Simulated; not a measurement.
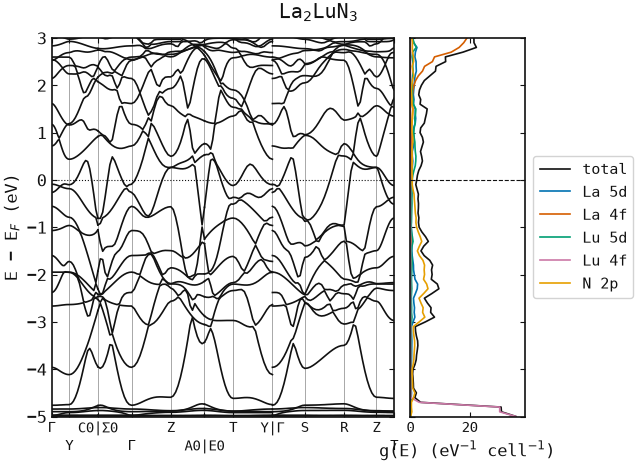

Band structure and density of states. Energies are counted from the Fermi level. The partial curves are projected on Löwdin-orthogonalised atomic shells.

System: La2LuN3, space group Cmmm, 6 atoms in the cell.

Computed with an electronic-structure code: DFT PBE, scalar-relativistic, plane waves, PAW, no spin polarisation, 10×10×10 k mesh, 420 eV cutoff.

Is there a gap at the Fermi level?

Answer. A metal: 2 bands cross the Fermi level along this path.

Which levels at T lie nearest to the Fermi level?

Answer. At T the nearest levels lie 0.12 eV below and 1.35 eV above the Fermi level.

The structure is an invented one, so it need not be a known or stable phase. Spin-orbit coupling is left out, which matters for Lu.

Time and hardware: the PBE single point behind this (6 atoms in its input) needed 6.7 min (wall time) on one thread of Arm Neoverse N1, with a peak memory of 1.3 GiB. The host was shared, so the time is rough. The program was a development build.
